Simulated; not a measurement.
**Geometry relaxation, with input and output: Al12C (part 1 of 2)**

Al12C (slab, 13 atoms in the cell), computed with DFT LDA, scalar-relativistic, plane waves, PAW, no spin polarisation.

The structure derives from an entry of the Crystallography Open Database. The input holds or restrains some coordinates. Forces given for the steps count only the free coordinates. Figures and captions count atoms from 1; the log counts them from 0 in places.

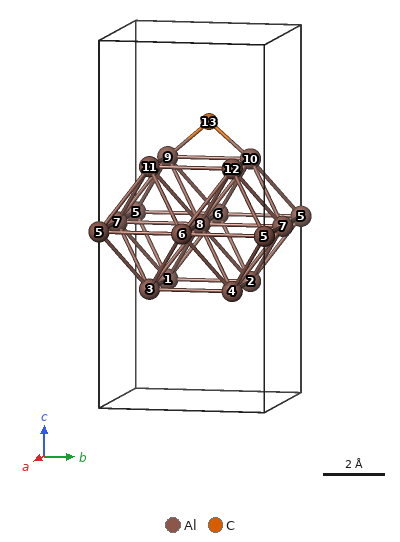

Figure 1. The starting structure (ball-and-stick view of the cell of the calculation, with the vacuum cut short, seen slightly off an axis; atoms are numbered from 1 in the order of the input). An atom can appear more than once, as a periodic image. Near neighbours in the periodic cell (some may lie outside the picture): Al has 8 Al at 2.82 to 2.86 Å; Al has 12 Al at 2.82 to 2.86 Å; Al has 8 Al at 2.82 to 2.86 Å and 1 C at 1.86 Å; C has 2 Al at 1.86 Å.

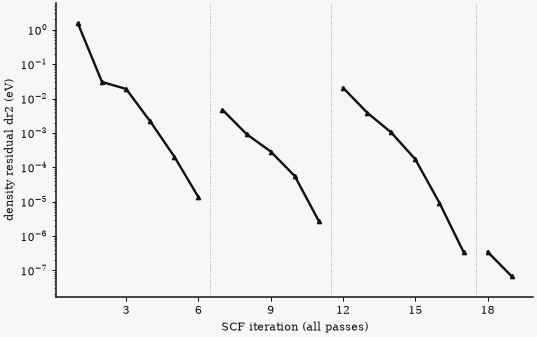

Figure 2. Convergence of the self-consistent field: density residual dr2 against the SCF iteration. The dotted lines part the SCF passes of the relaxation: geometry steps, rejected trials and re-solves on a re-selected basis. The passes take 6, 5, 6 and 2 iterations.

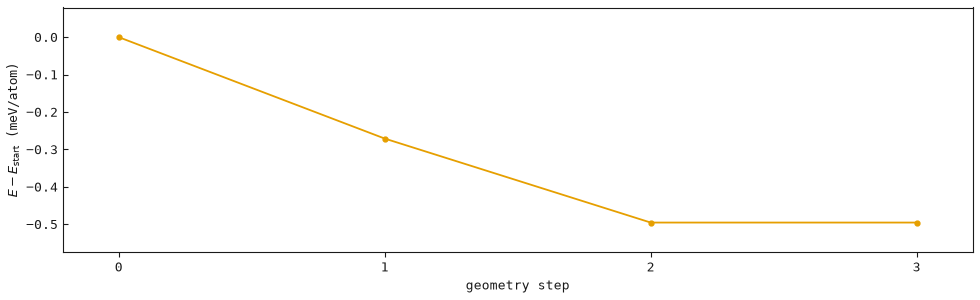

Figure 3. Progress of the restrained relaxation, step by step (the first geometry is step 0 here and step 1 in the log).

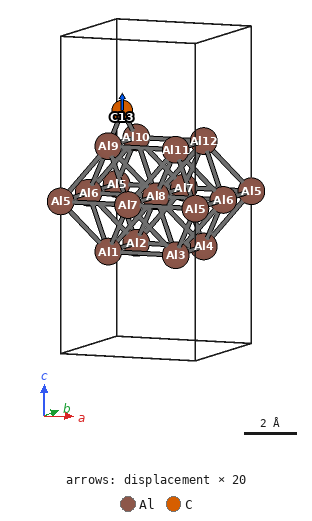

Figure 4. The starting structure with the displacements as blue arrows, magnified 20 times (ball-and-stick view of the cell of the calculation, with the vacuum cut short, seen slightly off an axis). C13 moves most: 0.035 Å. Al stays in place. The lattice vectors keep their values. Among the contacts that change: Al10–C13 1.860 → 1.883 Å. The energy falls by 0.5 meV per atom in 3 geometry steps. The largest force component goes from 0.37 to 0.0014 eV/Å. (Atoms are counted from 1 in the order of the input.)

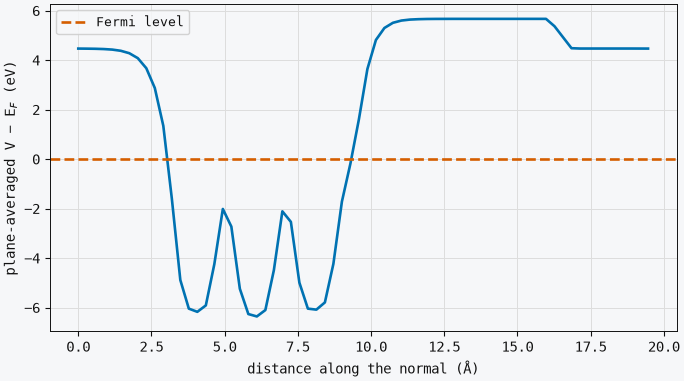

Figure 5. Plane average of the electrostatic potential energy of an electron across the cell, from the Fermi level. The vacuum level lies 5.67 eV above the Fermi level on the upper side and 4.47 eV on the lower.

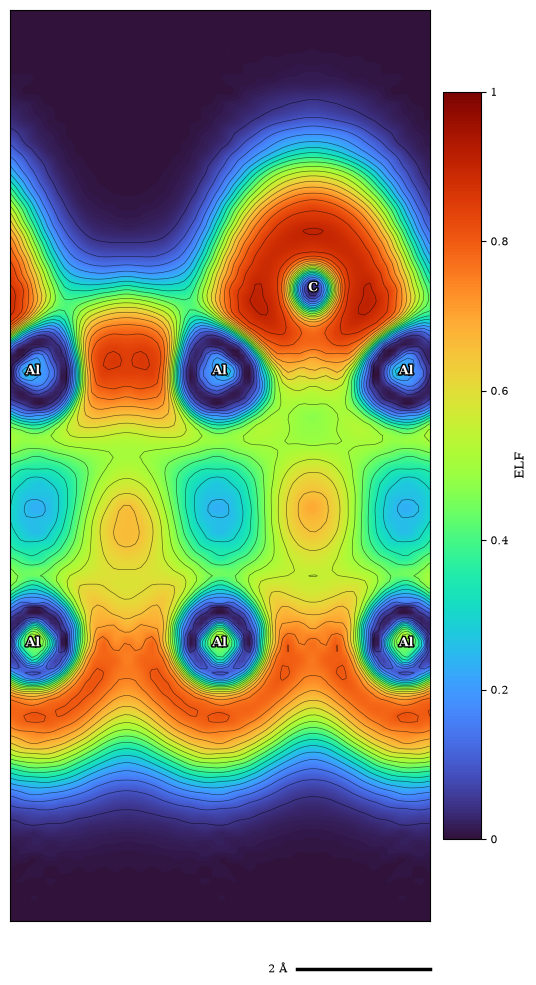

Figure 6. ELF on the (100) plane of the calculation cell, a cut from vacuum to vacuum. The section cuts through Al and C sites. Al–C (1.88 Å): the ELF is about 0.85 at the midpoint. Al–Al (2.82 Å): the ELF is about 0.75 at the midpoint. Core electrons are frozen (PAW), so the fields are smoothed inside the atomic spheres.

The input that produced these results follows, with the program's output.

**The input**
```yaml
crystal:
  lattice:
    - [5.6336864727, 0.0, 0.0]
    - [0.0, 5.6336864727, 0.0]
    - [0.0, 0.0, 19.6042970528]
  atoms:
    - { symbol: Al, position: [0.25, 0.25, 0.2040369001] }
    - { symbol: Al, position: [0.25, 0.75, 0.2040369001] }
    - { symbol: Al, position: [0.75, 0.25, 0.2040369001] }
    - { symbol: Al, position: [0.75, 0.75, 0.2040369001] }
    - { symbol: Al, position: [0.0, 0.0, 0.3086956402] }
    - { symbol: Al, position: [0.0, 0.5, 0.3086956402] }
    - { symbol: Al, position: [0.5, 0.0, 0.3086956402] }
    - { symbol: Al, position: [0.5, 0.5, 0.3086956402] }
    - { symbol: Al, position: [0.25, 0.25, 0.4133939121] }
    - { symbol: Al, position: [0.25, 0.75, 0.4133939121] }
    - { symbol: Al, position: [0.75, 0.25, 0.4133939121] }
    - { symbol: Al, position: [0.75, 0.75, 0.4133939121] }
    - { symbol: C, position: [0.25, 0.5, 0.4753475263] }
basis:
  ecutwfc: 420
kpoints:
  mp_grid: { grid: [5, 5, 1] }
hamiltonian:
  xc: lda
scf:
  occupations: { method: gaussian, width: 0.1 }
output:
  forces: true
  eigenvalues: true
  write_density: true
  write_potential: true
  elf: true
  volumetric_format: npy
relax:
  adjacent_minimum: "off"
  f_tol: 0.025
  max_steps: 16
  constraints:
    - { sites: [0, 1, 2, 3, 4, 5, 6, 7, 8, 9, 10, 11] }
    - { sites: [12], fix: xy }
efield:
  axis: 3
  dipole_correction: true
  ramp_width: 0.04
```

Launch command:
```bash
dft run input.yaml --threads 4 --pin off --max-ram 12288MiB --backend cpu --events-out ev --progress --plain --runs-dir out
```

**What the program printed**
```
Engine: dft, aarch64-unknown-linux-gnu
Pseudopotentials: kind: paw
Pseudopotential: Al, paw, valence charge 3, recommended cutoff 420 eV (normal), Al.paw
Pseudopotential: C, paw, valence charge 4, recommended cutoff 420 eV (normal), C.paw
Functional definition: SPW92
  exchange = slater_x
  correlation = pw_c
Crystal: 13 atoms, lattice volume = 622.209 Å³
Basis set: ecut = 420 eV, 12149 PW (Γ)
Bands: 33, of which v1, the nominal top of the filled ones, is band 20 counted from 1 (19 counted from 0)
Symmetry: 4 space group operations
Space group: Pmm2 (ITA 25), of the structure as read, at distance tolerance 8.5e-5 Å
k-points: 9 of 25
Non-local potential: Al, projectors of the file, l = 0: 2, l = 1: 2, l = 2: 1
Non-local potential: C, projectors of the file, l = 0: 2, l = 1: 2, l = 2: 1
PAW form: soft (Blöchl's): semilocal exchange-correlation on the pseudo side does not see the compensation charge
PAW frozen core: Al, regenerated for the run's functional, and the local potential with it (the file was generated under x = pbe(κ = 0.804, μ = 0.2195149727645171), c = pbe(β = 0.06672455060314922))
PAW frozen core: C, regenerated for the run's functional, and the local potential with it (the file was generated under x = pbe(κ = 0.804, μ = 0.2195149727645171), c = pbe(β = 0.06672455060314922))
PAW one-centre angular grid: Al, 110 points (default); XC on 64 Gauss nodes
PAW one-centre angular grid: C, 110 points (default); XC on 64 Gauss nodes
Initial density: superposition of atomic densities (neutral atoms: chi_scale 0, normalization atom), corrected by the library's trained network
Initial wavefunctions: pseudopotential atomic-orbital guess
Functional: x = slater, c = lda
SCF iter   1: F=—  HF=-6389.462221 eV  |F-HF|=—  |Δ(HF+E_count)|=         —  Δρ=6.11e-3  dr2=1.53e0  ethr=1.77e-3  p=-0.263 e·Å  D=-7.66e-2 V/Å  ΔV_dip=1.50 eV  dr2_dipole=4.89e-1  V_vac-E_F(+/−)=5.68/4.18 eV  ⟨swp⟩=11.0  Hψ=1999  notcnv=0
efield: sawtooth ramp at fractional position 0.8197 (placed from the atoms, in the widest stretch of the axis that holds none; the zero of the levels goes with the place), width 0.0400; the density the first Hamiltonian is built on has a dipole p = -0.263 e·Å; the dipole correction subtracts the counter field D = -7.66e-2 V/Å, which shifts the + side's vacuum level by +1.50 eV against the − side's; the planar-averaged density in the ramp window peaks in size at 5.6e-5 e/Å³
preconditioner: auto → LDOS  [metal: Δε(μ)=0.043 eV  Ē_g=6.140 eV  σ=0.100 eV  W_gap=0.24  n_scr=66 (ndim 8)  ℏωp=9.4 eV  f_vac=0.527  D(μ)=6.44/eV (n_scr^D=28)  β→1.0]
SCF iter   2: F=—  HF=-6389.372265 eV  |F-HF|=—  |Δ(HF+E_count)|=   9.00e-2  Δρ=1.88e-3  dr2=3.04e-2  ethr=1.77e-3  p=-0.204 e·Å  D=-5.94e-2 V/Å  ΔV_dip=1.16 eV  dr2_dipole=1.66e-4  V_vac-E_F(+/−)=5.63/4.46 eV  ⟨swp⟩=1.1  Hψ=370  notcnv=0  defer=10
SCF iter   3: F=—  HF=-6389.373922 eV  |F-HF|=—  |Δ(HF+E_count)|=   1.66e-3  Δρ=9.01e-4  dr2=1.90e-2  ethr=7.59e-5  p=-0.209 e·Å  D=-6.07e-2 V/Å  ΔV_dip=1.19 eV  dr2_dipole=4.32e-3  V_vac-E_F(+/−)=5.63/4.44 eV  ⟨swp⟩=2.1  Hψ=400  notcnv=0  defer=37
SCF iter   4: F=—  HF=-6389.372956 eV  |F-HF|=—  |Δ(HF+E_count)|=   9.67e-4  Δρ=3.34e-4  dr2=2.17e-3  ethr=4.75e-5  p=-0.205 e·Å  D=-5.95e-2 V/Å  ΔV_dip=1.17 eV  dr2_dipole=3.23e-4  V_vac-E_F(+/−)=5.62/4.46 eV  ⟨swp⟩=2.6  Hψ=406  notcnv=0  defer=37
SCF iter   5: F=—  HF=-6389.372774 eV  |F-HF|=—  |Δ(HF+E_count)|=   1.81e-4  Δρ=1.16e-4  dr2=2.05e-4  ethr=5.42e-6  p=-0.204 e·Å  D=-5.93e-2 V/Å  ΔV_dip=1.16 eV  dr2_dipole=9.94e-6  V_vac-E_F(+/−)=5.62/4.46 eV  ⟨swp⟩=2.2  Hψ=466  notcnv=0  defer=34
SCF iter   6: F=-6389.372763 eV  HF=-6389.372772 eV  |F-HF|=8.51e-6  |Δ(HF+E_count)|=   2.89e-6  Δρ=2.84e-5  dr2=1.36e-5  ethr=3.91e-8  p=-0.204 e·Å  D=-5.94e-2 V/Å  ΔV_dip=1.16 eV  dr2_dipole=2.03e-6  V_vac-E_F(+/−)=5.62/4.46 eV  ⟨swp⟩=22.7  Hψ=3517  notcnv=0
SCF 1 converged in 6 iterations: F = -6389.372763 eV  dr2 = 1.36e-5
  greatest PAW one-centre occupation: 0.703 electrons in one spin orbital (limit 2), on the C atom at site 12 (counted from 0), in its partial waves of l = 0
relax step   1: F+E_penalty+E_count = -6389.37276306 eV  Δ(F+E_penalty+E_count) = +0.000e0 eV  max|allowed force component| = 3.709e-1 eV/Å  Δτ_max = 0.0000 Å  (6 SCF iters, dr2 threshold 1.56e-5 eV, accepted)
Initial density: handed on by an earlier stage of this run
Initial wavefunctions: those handed on with the density
iter 1 solved again at ethr=1.18e-5 eV; its pass at ethr=3.10e-3 eV (dr2=4.71e-3 eV) is discarded
SCF iter   1: F=—  HF=-6389.376918 eV  |F-HF|=—  |Δ(HF+E_count)|=         —  Δρ=5.26e-4  dr2=4.69e-3  ethr=1.18e-5  p=-0.204 e·Å  D=-5.94e-2 V/Å  ΔV_dip=1.16 eV  dr2_dipole=6.24e-4  V_vac-E_F(+/−)=5.62/4.45 eV  ⟨swp⟩=1.0  Hψ=810  notcnv=0
efield: sawtooth ramp at fractional position 0.8197 (handed on by an earlier solve), width 0.0400; the density the first Hamiltonian is built on has a dipole p = -0.204 e·Å; the dipole correction subtracts the counter field D = -5.94e-2 V/Å, which shifts the + side's vacuum level by +1.16 eV against the − side's; the planar-averaged density in the ramp window peaks in size at 7.1e-7 e/Å³
preconditioner: auto → LDOS  [metal: Δε(μ)=0.046 eV  Ē_g=6.143 eV  σ=0.100 eV  W_gap=0.25  n_scr=66 (ndim 8)  ℏωp=9.4 eV  f_vac=0.524  D(μ)=7.24/eV (n_scr^D=28)  β→1.0]
SCF iter   2: F=—  HF=-6389.376419 eV  |F-HF|=—  |Δ(HF+E_count)|=   4.99e-4  Δρ=3.73e-4  dr2=9.21e-4  ethr=1.17e-5  p=-0.206 e·Å  D=-5.99e-2 V/Å  ΔV_dip=1.17 eV  dr2_dipole=2.71e-5  V_vac-E_F(+/−)=5.64/4.46 eV  ⟨swp⟩=2.0  Hψ=427  notcnv=0
SCF iter   3: F=—  HF=-6389.376310 eV  |F-HF|=—  |Δ(HF+E_count)|=   1.09e-4  Δρ=1.21e-4  dr2=2.88e-4  ethr=2.30e-6  p=-0.206 e·Å  D=-5.98e-2 V/Å  ΔV_dip=1.17 eV  dr2_dipole=3.56e-5  V_vac-E_F(+/−)=5.63/4.46 eV  ⟨swp⟩=2.0  Hψ=432  notcnv=0
SCF iter   4: F=—  HF=-6389.376291 eV  |F-HF|=—  |Δ(HF+E_count)|=   1.86e-5  Δρ=4.65e-5  dr2=5.54e-5  ethr=7.20e-7  p=-0.206 e·Å  D=-6.00e-2 V/Å  ΔV_dip=1.18 eV  dr2_dipole=1.25e-5  V_vac-E_F(+/−)=5.64/4.46 eV  ⟨swp⟩=2.2  Hψ=345  notcnv=0
SCF iter   5: F=-6389.376286 eV  HF=-6389.376288 eV  |F-HF|=2.40e-6  |Δ(HF+E_count)|=   2.94e-6  Δρ=1.16e-5  dr2=2.70e-6  ethr=2.15e-8  p=-0.206 e·Å  D=-6.00e-2 V/Å  ΔV_dip=1.18 eV  dr2_dipole=6.13e-7  V_vac-E_F(+/−)=5.64/4.46 eV  ⟨swp⟩=18.8  Hψ=3147  notcnv=0
SCF 2 converged in 5 iterations: F = -6389.376286 eV  dr2 = 2.70e-6
relax step   2: F+E_penalty+E_count = -6389.37628576 eV  Δ(F+E_penalty+E_count) = -3.523e-3 eV  max|allowed force component| = 2.482e-1 eV/Å  Δτ_max = 0.0114 Å  (5 SCF iters, dr2 threshold 8.60e-6 eV, accepted)
```

The LDA relaxation behind this (13 atoms in its input) took 34 s (wall time) on 4 threads of Arm Neoverse N1, with a peak memory of 0.84 GiB. The host was shared, and the program was a development build.
